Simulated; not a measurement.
# BP (F-43m): B_i (6-fold void), q = 0

Wanted: the geometry of B_i (6-fold void) at charge 0 in BP (F-43m), and the states that it brings. We take a cell of 54 host atoms with 1 B put in.

Program: an electronic-structure code. Level of theory: plane-wave PAW DFT, r2SCAN; relaxation and single points of a defect supercell. Results are calculated unless marked as measured.

## Step 1: Set-up

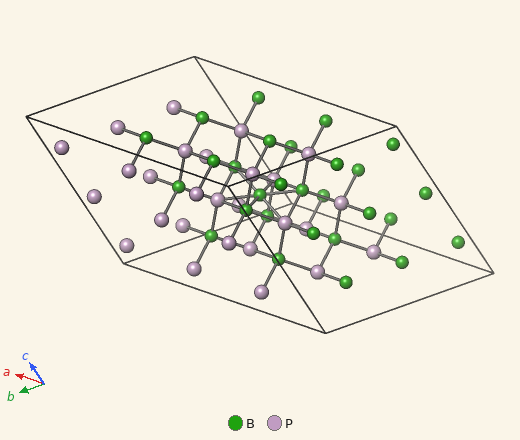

The starting structure, seen from a free direction (boron green, phosphorus pink). Bonds to atoms that aren't drawn are left out.

The cell holds 55 atoms: 28 B and 27 P. Cell: a = 9.623 Å, b = 9.623 Å, c = 9.623 Å, α = 60.0°, β = 60.0°, γ = 60.0°. It derives from BP (space group F-43m). Nearest the centre at fractional (0.792, 0.125, 0.292): B55 at 0.00 Å, P38 at 1.88 Å, B3 at 1.88 Å, B45 at 1.88 Å, P50 at 1.88 Å, P20 at 1.88 Å, B39 at 1.88 Å, P52 at 2.95 Å.

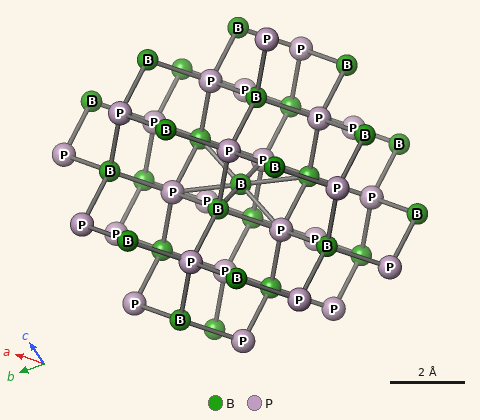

The atoms within 5 Å of the centre.

Structure file:

```xyz
55
Lattice="0.0000 6.8046 6.8046 6.8046 0.0000 6.8046 6.8046 6.8046 0.0000" Properties=species:S:1:pos:R:3 pbc="T T T"
B     0.0000    0.0000    0.0000
P     3.4023    3.4023    3.4023
B     2.2682    2.2682    0.0000
P     5.6705    5.6705    3.4023
B     4.5364    4.5364    0.0000
P     7.9386    7.9386    3.4023
B     2.2682    0.0000    2.2682
P     5.6705    3.4023    5.6705
B     4.5364    2.2682    2.2682
P     7.9386    5.6705    5.6705
B     6.8046    4.5364    2.2682
P    10.2068    7.9386    5.6705
B     4.5364    0.0000    4.5364
P     7.9386    3.4023    7.9386
B     6.8046    2.2682    4.5364
P    10.2068    5.6705    7.9386
B     9.0727    4.5364    4.5364
P    12.4750    7.9386    7.9386
B     0.0000    2.2682    2.2682
P     3.4023    5.6705    5.6705
B     2.2682    4.5364    2.2682
P     5.6705    7.9386    5.6705
B     4.5364    6.8046    2.2682
P     7.9386   10.2068    5.6705
B     2.2682    2.2682    4.5364
P     5.6705    5.6705    7.9386
B     4.5364    4.5364    4.5364
P     7.9386    7.9386    7.9386
B     6.8046    6.8046    4.5364
P    10.2068   10.2068    7.9386
B     4.5364    2.2682    6.8046
P     7.9386    5.6705   10.2068
B     6.8046    4.5364    6.8046
P    10.2068    7.9386   10.2068
B     9.0727    6.8046    6.8046
P    12.4750   10.2068   10.2068
B     0.0000    4.5364    4.5364
P     3.4023    7.9386    7.9386
B     2.2682    6.8046    4.5364
P     5.6705   10.2068    7.9386
B     4.5364    9.0727    4.5364
P     7.9386   12.4750    7.9386
B     2.2682    4.5364    6.8046
P     5.6705    7.9386   10.2068
B     4.5364    6.8046    6.8046
P     7.9386   10.2068   10.2068
B     6.8046    9.0727    6.8046
P    10.2068   12.4750   10.2068
B     4.5364    4.5364    9.0727
P     7.9386    7.9386   12.4750
B     6.8046    6.8046    9.0727
P    10.2068   10.2068   12.4750
B     9.0727    9.0727    9.0727
P    12.4750   12.4750   12.4750
B     2.8352    7.3716    6.2375
```

Known beforehand: the electronic dielectric constant, 9.31, and the static one, 9.42, computed on the host (DFPT, PBEsol, on the r2SCAN cell), and a cell off the functional's own equilibrium shifts the ionic part.

The cell's shortest repeat is 9.6 Å.

The total moment is held at 1 μB.

## Step 2: Relaxation, r2SCAN

Random displacements of about 0.05 Å break the site symmetry at the start, so that the relaxation can reach a distorted minimum if there is one. Forces are taken on a 2×2×2 shifted mesh. The electron count is odd, so at least one spin is unpaired; this run locks the moment at 1 μB.

Contents of q0_M1.relax/input.yaml:

```yaml
crystal:
  lattice:
    - [0.0, 2.26818541, 2.26818541]
    - [2.26818541, 0.0, 2.26818541]
    - [2.26818541, 2.26818541, 0.0]
  atoms:
    - { symbol: B, position: [0.0, 0.0, 0.0] }
    - { symbol: P, position: [0.75, 0.75, 0.75] }
  supercell: [3, 3, 3]
  defects:
    - { interstitial: { symbol: B, position: [0.791667, 0.125, 0.291667] } }
basis:
  ecutwfc: 500
  xc_grid: 2
hamiltonian:
  xc: r2scan
  pseudopotentials: { kind: paw, paw: { folder: soft_1 } }
kpoints:
  mp_grid: { grid: [2, 2, 2], shift: [0.5, 0.5, 0.5] }
magnetization:
  spin_polarized: true
  initial_magnetization: 1
  spin_locking: { lock_magnetization: hard }
scf:
  occupations: { method: fixed }
  max_iter: 80
output:
  forces: true
  charged_corrections: { epsilon: 9.31, static_epsilon: 9.42 }
relax:
  f_tol: 0.02
  max_steps: 80
  random_displacement: { amplitude: 0.05, seed: 1396 }
checkpoint:
  write: "../q0_M1.relax.run"
  compress: false
  write_wavefunctions: true
  write_every: 100000
```

Run with:

```
> dft run input.yaml --threads 4 --pin off --max-ram 7536MiB --backend cpu --events-out ev --progress --plain --runs-dir out
```

Numbers of over 12 decimals in the logs are rounded to 6 here.

The log of the run:

```text
[... repeated set-up lines and file paths are left out, and long positions are rounded to six places ...]
Warning: This run holds its total moment fixed (magnetization.spin_locking.lock_magnetization: hard) and mixes its density by anderson or broyden (scf.mixing.algorithm, typed or taken by auto). [...]
Engine: dft, x86_64-unknown-linux-gnu
Pseudopotentials: kind: paw
Pseudopotential: B, paw, valence charge 3, recommended cutoff 500 eV (meta_gga), soft_1/B.paw
Pseudopotential: P, paw, valence charge 5, recommended cutoff 500 eV (meta_gga), soft_1/P.paw
Functional definition: r2SCAN
  parameter k0 = 0.174
  parameter k1 = 0.065
  parameter a1 = 4.9479
  exchange = r2scan_x(k0 = k0, k1 = k1, a1 = a1)
  correlation = r2scan_c
Crystal: 55 atoms, lattice volume = 630.129 Å³
Basis set: ecut = 500 eV, 16049 PW (Γ), exchange–correlation on 144×144×144 points (8 copies of the dense FFT grid, shifted against one another)
Bands: 165, of which v1, the nominal top of the filled ones, is band 110 counted from 1 (109 counted from 0)
Symmetry: 1 space group operations
k-points: 4 of 8 (time reversal used)
Non-local potential: B, projectors of the file, l = 0: 2, l = 1: 2, l = 2: 1
Non-local potential: P, projectors of the file, l = 0: 2, l = 1: 2, l = 2: 1
PAW form: soft (Blöchl's): semilocal exchange-correlation on the pseudo side does not see the compensation charge
PAW frozen core: B, regenerated for the run's functional (the file was generated under x = pbe(κ = 0.804, μ = 0.219515), c = pbe(β = 0.066725))
PAW frozen core: P, regenerated for the run's functional (the file was generated under x = pbe(κ = 0.804, μ = 0.219515), c = pbe(β = 0.066725))
PAW one-centre angular grid: B, 302 points (default); XC on 223 of its mesh's 2233 points in the sphere
PAW one-centre angular grid: P, 302 points (default); XC on 160 Gauss nodes
Initial density: superposition of atomic densities (chi_scale 0.1, normalization cell)
Starting moments: Σ|m| = 1 μB on 55 of 55 sites
Initial wavefunctions: pseudopotential atomic-orbital guess
Functional: x = r2scan, c = r2scan; τ floored in thin density (d = 2e-4 eV/Å³)
SCF iter   1: F=—  HF=-24908.924122 eV  |F-HF|=—  |Δ(HF+E_count)|=         —  Δρ=4.26e-2 (↑4.26e-2 ↓4.26e-2)  dr2=5.14e1  dr2_τ=1.49e0  dr2_m=2.99e-2  M=1.000 μB ∫|m|=1.001 μB  β_m=1.20  ethr=3.10e-3  ⟨swp⟩=5.8  Hψ=4722  notcnv=0  defer=420
preconditioner: auto → Resta (q_TF=auto, 2.288 Å⁻¹)  ε∞=4.5  [insulator: Δε(μ)=0.165 eV  Ē_g=11.712 eV  n_scr=136 (ndim 8)  ℏωp=21.9 eV  f_vac=0.000  ε∞_Penn≈4.5]
spin=Collinear: Resta preconditioning applied to the charge; magnetization (m = ρ↑ − ρ↓) channel mixes plain (no charge-response kernel on spin).
SCF iter   2: F=—  HF=-24902.107835 eV  |F-HF|=—  |Δ(HF+E_count)|=    6.82e0  Δρ=2.94e-2 (↑2.94e-2 ↓2.94e-2)  dr2=2.28e1  dr2_τ=4.83e-2  dr2_m=3.24e-3  M=1.000 μB ∫|m|=1.085 μB  β_m=1.20  ethr=3.10e-3  ⟨swp⟩=2.8  Hψ=2159  notcnv=0  defer=421  κ⁻¹=1.0e0(r=1)
SCF iter   3: F=—  HF=-24898.718453 eV  |F-HF|=—  |Δ(HF+E_count)|=    3.39e0  Δρ=1.06e-2 (↑1.06e-2 ↓1.06e-2)  dr2=2.65e0  dr2_τ=1.04e-2  dr2_m=1.82e-3  M=1.000 μB ∫|m|=1.189 μB  β_m=1.20  ethr=3.10e-3  ⟨swp⟩=3.2  Hψ=1882  notcnv=0  defer=425  κ⁻¹=6.2e-2(r=2)
SCF iter   4: F=—  HF=-24898.611060 eV  |F-HF|=—  |Δ(HF+E_count)|=   1.07e-1  Δρ=5.46e-3 (↑5.46e-3 ↓5.39e-3)  dr2=7.83e-1  dr2_τ=2.54e-3  dr2_m=2.51e-4  M=1.000 μB ∫|m|=1.169 μB  β_m=1.20  ethr=1.21e-3  ⟨swp⟩=2.2  Hψ=1551  notcnv=0  defer=428  κ⁻¹=9.3e-3(r=3)
SCF iter   5: F=—  HF=-24898.575264 eV  |F-HF|=—  |Δ(HF+E_count)|=   3.58e-2  Δρ=1.29e-3 (↑1.29e-3 ↓1.18e-3)  dr2=4.95e-2  dr2_τ=4.39e-4  dr2_m=5.94e-4  M=1.000 μB ∫|m|=1.129 μB  β_m=1.20  ethr=3.58e-4  ⟨swp⟩=3.4  Hψ=2030  notcnv=0  defer=428  κ⁻¹=3.7e-4(r=4)
SCF iter   6: F=—  HF=-24898.581522 eV  |F-HF|=—  |Δ(HF+E_count)|=   6.26e-3  Δρ=7.81e-4 (↑7.43e-4 ↓7.81e-4)  dr2=1.03e-2  dr2_τ=1.04e-4  dr2_m=1.72e-4  M=1.000 μB ∫|m|=1.160 μB  β_m=1.20  ethr=2.26e-5  ⟨swp⟩=3.5  Hψ=2191  notcnv=0  defer=428  κ⁻¹=1.4e-4(r=5)
SCF iter   7: F=—  HF=-24898.584435 eV  |F-HF|=—  |Δ(HF+E_count)|=   2.91e-3  Δρ=4.04e-4 (↑3.91e-4 ↓4.04e-4)  dr2=1.88e-3  dr2_τ=5.87e-5  dr2_m=1.42e-5  M=1.000 μB ∫|m|=1.151 μB  β_m=1.20  ethr=4.69e-6  ⟨swp⟩=2.5  Hψ=1884  notcnv=0  defer=428  κ⁻¹=3.0e-5(r=6)
SCF iter   8: F=—  HF=-24898.585351 eV  |F-HF|=—  |Δ(HF+E_count)|=   9.16e-4  Δρ=1.79e-4 (↑1.79e-4 ↓1.63e-4)  dr2=3.70e-4  dr2_τ=9.92e-6  dr2_m=7.92e-6  M=1.000 μB ∫|m|=1.145 μB  β_m=1.20  ethr=8.59e-7  ⟨swp⟩=3.0  Hψ=1883  notcnv=0  defer=428  κ⁻¹=7.8e-6(r=7)
SCF iter   9: F=—  HF=-24898.585591 eV  |F-HF|=—  |Δ(HF+E_count)|=   2.40e-4  Δρ=3.39e-5 (↑3.21e-5 ↓3.39e-5)  dr2=2.15e-5  dr2_τ=3.60e-7  dr2_m=1.12e-6  M=1.000 μB ∫|m|=1.146 μB  β_m=1.20  ethr=1.69e-7  ⟨swp⟩=2.0  Hψ=1861  notcnv=0  defer=428  κ⁻¹=1.5e-6(r=8)
SCF iter  10: F=—  HF=-24898.585599 eV  |F-HF|=—  |Δ(HF+E_count)|=   7.27e-6  Δρ=1.33e-5 (↑1.26e-5 ↓1.33e-5)  dr2=3.55e-6  dr2_τ=1.31e-7  dr2_m=7.00e-8  M=1.000 μB ∫|m|=1.147 μB  β_m=1.20  ethr=4.57e-9  ⟨swp⟩=5.4  Hψ=4010  notcnv=0  κ⁻¹=2.5e-7(r=8)
SCF iter  11: F=-24898.585596 eV  HF=-24898.585597 eV  |F-HF|=8.09e-7  |Δ(HF+E_count)|=   1.82e-6  Δρ=6.23e-6 (↑6.23e-6 ↓6.18e-6)  dr2=6.71e-7  dr2_τ=4.46e-8  dr2_m=8.46e-9  M=1.000 μB ∫|m|=1.147 μB  ethr=1.62e-9  ⟨swp⟩=4.0  Hψ=3116  notcnv=0
SCF 1 converged in 11 iterations: F = -24898.585596 eV  dr2 = 6.71e-7
  greatest PAW one-centre occupation: 0.772 electrons in one spin orbital (limit 2), on the P atom at site 31 (counted from 0), in its partial waves of l = 0
relax step   1: F+E_penalty+E_count = -24898.58559606 eV  Δ(F+E_penalty+E_count) = +0.000e0 eV  max|allowed force component| = 2.561e0 eV/Å  Δτ_max = 0.0000 Å  (11 SCF iters, dr2 threshold 1.00e-5 eV, accepted)
[... the SCF cycles and remarks between the steps are left out from here to the last step ...]
relax step   2: F+E_penalty+E_count = -24900.02537033 eV  Δ(F+E_penalty+E_count) = -1.440e0 eV  max|allowed force component| = 1.426e0 eV/Å  Δτ_max = 0.0942 Å  (7 SCF iters, dr2 threshold 1.00e-4 eV, accepted)
relax step   3: F+E_penalty+E_count = -24900.29353802 eV  Δ(F+E_penalty+E_count) = -2.682e-1 eV  max|allowed force component| = 5.718e-1 eV/Å  Δτ_max = 0.2000 Å  (9 SCF iters, dr2 threshold 1.00e-4 eV, accepted)
relax step   4: F+E_penalty+E_count = -24900.33594856 eV  Δ(F+E_penalty+E_count) = -4.241e-2 eV  max|allowed force component| = 3.875e-1 eV/Å  Δτ_max = 0.0605 Å  (6 SCF iters, dr2 threshold 5.26e-5 eV, accepted)
relax step   5: F+E_penalty+E_count = -24900.38229553 eV  Δ(F+E_penalty+E_count) = -4.635e-2 eV  max|allowed force component| = 1.787e-1 eV/Å  Δτ_max = 0.0977 Å  (8 SCF iters, dr2 threshold 2.42e-5 eV, accepted)
relax step   6: F+E_penalty+E_count = -24900.38719080 eV  Δ(F+E_penalty+E_count) = -4.895e-3 eV  max|allowed force component| = 2.552e-2 eV/Å  Δτ_max = 0.0135 Å  (6 SCF iters, dr2 threshold 6.80e-6 eV, accepted)
SCF iter   1: F=—  HF=-24900.387634 eV  |F-HF|=—  |Δ(HF+E_count)|=         —  Δρ=1.39e-4 (↑1.31e-4 ↓1.39e-4)  dr2=4.93e-4  dr2_τ=4.21e-5  dr2_m=4.86e-6  M=1.000 μB ∫|m|=1.122 μB  β_m=1.20  ethr=1.78e-6  ⟨swp⟩=5.0  Hψ=2653  notcnv=0  defer=428
SCF iter   2: F=—  HF=-24900.387640 eV  |F-HF|=—  |Δ(HF+E_count)|=   6.41e-6  Δρ=9.67e-5 (↑9.36e-5 ↓9.67e-5)  dr2=2.34e-4  dr2_τ=3.07e-7  dr2_m=5.37e-7  M=1.000 μB ∫|m|=1.122 μB  β_m=1.20  ethr=2.25e-7  ⟨swp⟩=2.0  Hψ=1731  notcnv=0  defer=428  κ⁻¹=1.0e0(r=1)
SCF iter   3: F=—  HF=-24900.387600 eV  |F-HF|=—  |Δ(HF+E_count)|=   4.00e-5  Δρ=3.85e-5 (↑3.84e-5 ↓3.85e-5)  dr2=3.08e-5  dr2_τ=5.75e-8  dr2_m=3.98e-8  M=1.000 μB ∫|m|=1.122 μB  β_m=1.20  ethr=1.07e-7  ⟨swp⟩=2.5  Hψ=1811  notcnv=0  defer=427  κ⁻¹=1.5e-1(r=2)
SCF iter   4: F=—  HF=-24900.387381 eV  |F-HF|=—  |Δ(HF+E_count)|=   2.19e-4  Δρ=1.38e-5 (↑1.27e-5 ↓1.38e-5)  dr2=3.60e-6  dr2_τ=8.06e-9  dr2_m=4.38e-8  M=1.000 μB ∫|m|=1.122 μB  β_m=1.20  ethr=1.41e-8  ⟨swp⟩=2.5  Hψ=1811  notcnv=0  defer=425  κ⁻¹=5.6e-3(r=3)
SCF iter   5: F=—  HF=-24900.387381 eV  |F-HF|=—  |Δ(HF+E_count)|=   3.47e-7  Δρ=4.80e-6 (↑4.80e-6 ↓4.23e-6)  dr2=3.61e-7  dr2_τ=1.38e-9  dr2_m=8.65e-9  M=1.000 μB ∫|m|=1.122 μB  β_m=1.20  ethr=1.65e-9  ⟨swp⟩=3.0  Hψ=1815  notcnv=0  defer=425  κ⁻¹=5.5e-4(r=4)
SCF iter   6: F=—  HF=-24900.387381 eV  |F-HF|=—  |Δ(HF+E_count)|=   1.09e-7  Δρ=2.35e-6 (↑2.35e-6 ↓2.09e-6)  dr2=8.83e-8  dr2_τ=3.35e-10  dr2_m=1.71e-9  M=1.000 μB ∫|m|=1.122 μB  β_m=1.20  ethr=4.57e-11  ⟨swp⟩=5.0  Hψ=3772  notcnv=0  κ⁻¹=2.5e-4(r=5)
SCF iter   7: F=—  HF=-24900.387381 eV  |F-HF|=—  |Δ(HF+E_count)|=   2.85e-8  Δρ=1.04e-6 (↑1.02e-6 ↓1.04e-6)  dr2=2.21e-8  dr2_τ=8.60e-11  dr2_m=3.70e-10  M=1.000 μB ∫|m|=1.122 μB  β_m=1.20  ethr=4.03e-11  ⟨swp⟩=5.0  Hψ=3136  notcnv=0  κ⁻¹=5.4e-5(r=6)
SCF iter   8: F=-24900.387381 eV  HF=-24900.387381 eV  |F-HF|=4.66e-10  |Δ(HF+E_count)|=   8.68e-9  Δρ=4.11e-7 (↑3.92e-7 ↓4.11e-7)  dr2=3.16e-9  dr2_τ=2.55e-11  dr2_m=1.32e-10  M=1.000 μB ∫|m|=1.122 μB  ethr=1.01e-11  ⟨swp⟩=4.0  Hψ=3089  notcnv=0
SCF 7 converged in 8 iterations: F = -24900.387381 eV  dr2 = 3.16e-9
relax step   7: F+E_penalty+E_count = -24900.38738132 eV  Δ(F+E_penalty+E_count) = -1.905e-4 eV  max|allowed force component| = 1.449e-2 eV/Å  Δτ_max = 0.0065 Å  (8 SCF iters, accepted)
NSCF: frozen V_eff on 4 k-points
the band table was solved once a step of the walk had ended and its energy, with any forces and stress, was formed, with the checks that follow a solve (8056 applications of the Hamiltonian). They found nothing against the state; [...]
iter 1 solved again at ethr=1.44e-12 eV; its pass at ethr=3.10e-3 eV (dr2=3.15e-9 eV) is discarded
SCF iter   1: F=—  HF=-24900.387381 eV  |F-HF|=—  |Δ(HF+E_count)|=         —  Δρ=4.11e-7 (↑3.92e-7 ↓4.11e-7)  dr2=3.15e-9  dr2_τ=2.55e-11  dr2_m=1.31e-10  M=1.000 μB ∫|m|=1.122 μB  β_m=1.20  ethr=1.44e-12  ⟨swp⟩=2.8  Hψ=4548  notcnv=0
SCF iter   2: F=-24900.387381 eV  HF=-24900.387381 eV  |F-HF|=6.11e-10  |Δ(HF+E_count)|=  4.87e-10  Δρ=2.88e-7 (↑2.88e-7 ↓2.88e-7)  dr2=1.75e-9  dr2_τ=8.32e-12  dr2_m=1.22e-11  M=1.000 μB ∫|m|=1.122 μB  ethr=1.44e-12  ⟨swp⟩=2.6  Hψ=2233  notcnv=0
SCF 8 converged in 2 iterations: F = -24900.387381 eV  dr2 = 1.75e-9
NSCF: frozen V_eff on 4 k-points
the band table was solved once a step of the walk had ended and its energy, with any forces and stress, was formed, with the checks that follow a solve (4845 applications of the Hamiltonian). They found nothing against the state; [...]
SCF converged after 2 iterations
Stability not checked: this state was not tested for a lower state beside it, because the mixer in use, unlike msr1, does not test its closes by its own steps (another_mixer; see scf.mixing.algorithm and scf.lower_state_search)
Magnetization: 1.0000 μB (110.0000 up, 109.0000 down)
Absolute magnetization: 1.1243 μB (∫|ρ↑−ρ↓|, with the PAW one-centre terms)
Spin contamination: 0.0091 ħ² per cell (⟨S²⟩ above its minimum at these occupations)
Per-site moments (μB) at R_I (Å): [(0.00342342, 0.796452), (0.00353228, 0.807802), (0.00592354, 0.765275), [... 52 left out ...]
Free energy (F): -24900.387381 eV
Harris-Foulkes:  -24900.387381 eV  (|F-HF|=6.11e-10)
Internal energy: -24900.387381 eV  (E = F + TS)
E sigma→0 (E₀):  -24900.387381 eV
Fermi energy:    10.708068 (↑ 10.875730, ↓ 10.258817) eV
--- Per-component energies (eV) ---
  E_band       = 544.540198
  E_kinetic    = 3320.393489
  E_local      = -1660.447847  (includes V_loc(G=0)·N_el)
  E_nonlocal   = 1057.191329
  E_hartree    = 480.367482
  E_xc         = -2776.299127
  E_vxc        = -2990.597023  (∫ρ·V_xc dr)
  E_paw        = -17511.453610  (= ΣΔE_a)
  E_vpaw       = -278.794965  (= ΣTr[D̂ρ^β])
  E_aug_tail   = 0.000008  (compensation charges beyond the density's cutoff)
  E_vtau       = 136.060215  (kinetic-family band-sum trace: ∫τ·v_τ [+ j·A + Jᵃ·Aᵃ] dr)
  E_ewald      = -7807.169982
  E_core_change = -2.969123  (= ΣΔE_core)
  E_smearing   = -0.000000  (= −TS)
  E_closure    = 0.000000  (closes the sum)
  Σ components = -24900.387381   (vs F -24900.387381, Δ=0.00e0)
--- Forces (eV/Å), atoms counted from 1 ---
  atom   1  B     -0.00002001    -0.00223666     0.00813002
  atom   2  P     -0.00541594     0.00319643    -0.00799944
  atom   3  B     -0.00183098     0.00540323     0.00449142
  [... 16 atoms left out ...]
  atom  20  P     -0.00446514     0.00879559    -0.00477692
  [... 1 atom left out ...]
  atom  22  P      0.00136229     0.00167104    -0.00538647
  [... 15 atoms left out ...]
  atom  38  P     -0.00717944    -0.00427436    -0.00248707
  atom  39  B      0.00387822    -0.00080002     0.01177095
  [... 1 atom left out ...]
  atom  41  B     -0.00052293    -0.00109986     0.00666984
  [... 3 atoms left out ...]
  atom  45  B      0.00952718    -0.00696166     0.00454773
  [... 4 atoms left out ...]
  atom  50  P      0.00898314    -0.00168070    -0.00533349
  [... 1 atom left out ...]
  atom  52  P     -0.00096256     0.00125795    -0.00641173
  [... 2 atoms left out ...]
  atom  55  B     -0.01450040    -0.00386360    -0.01282904
  max |Σ_I F_I| component: 2.04e-3 eV/Å
--- Band table (eV; the first three rows and the last of 8) ---
  k-point 0 ↑: bands = ["-7.1509", "-6.1729", "-5.5898", "-5.2820", [... 157 left out ...] "15.7293", "16.2973", "16.4666", "16.5228"]
  k-point 1 ↑: bands = ["-6.9710", "-6.2789", "-5.9565", "-5.5923", [... 157 left out ...] "15.7592", "15.8558", "15.8852", "15.9359"]
  [... further k-points left out ...]
--- Relaxed structure (7 steps of the walk, 7 accepted, 0 SCFs on fresh bases) ---
  F+E_penalty+E_count = -24900.38738132 eV   max|allowed force component| = 1.449e-2 eV/Å
  atoms:
    - { symbol: B, position: [0.002583, -0.000343, -0.005353] }
    - { symbol: P, position: [0.249602, 0.250361, 0.249671] }
    - { symbol: B, position: [-0.006807, -0.000313, 0.340782] }
    [... 16 atoms left out ...]
    - { symbol: P, position: [0.580905, 0.256183, 0.240169] }
    [... 1 atom left out ...]
    - { symbol: P, position: [0.581019, 0.249209, 0.587905] }
    [... 15 atoms left out ...]
    - { symbol: P, position: [0.922024, 0.255913, 0.240362] }
    - { symbol: B, position: [0.665802, -0.000326, 0.341220] }
    [... 1 atom left out ...]
    - { symbol: B, position: [0.665127, -0.000897, 0.670071] }
    [... 3 atoms left out ...]
    - { symbol: B, position: [0.665733, 0.327092, 0.340921] }
    [... 4 atoms left out ...]
    - { symbol: P, position: [0.922144, 0.914909, 0.240363] }
    [... 1 atom left out ...]
    - { symbol: P, position: [0.915239, 0.915045, 0.587823] }
    [... 2 atoms left out ...]
    - { symbol: B, position: [0.788891, 0.123374, 0.297284] }
```

The job ended after 7.7 min (4 threads of Intel Xeon Platinum 8259CL at 2.50GHz (Skylake/Cascade Lake), shared host; peak memory 3.6 GiB; 28 min of CPU time).

[end of part 1 of 2]

[Logs are printed without paths, hosts, clocks, repeated set-up lines and the standing remarks that a program may print on its own settings, such as how far it seeks lower states.]

[Hosts, paths, dates, database ids (printed as entryN), source tags and the programs' standing remarks are cut or masked in the printed files.]

[A defect's name tells the site on which it was built; relaxed atoms can leave that site.]

[For some hosts the program warned that the k-mesh of the response run may be too coarse for force constants and the static dielectric constant; such warnings are not shown here.]
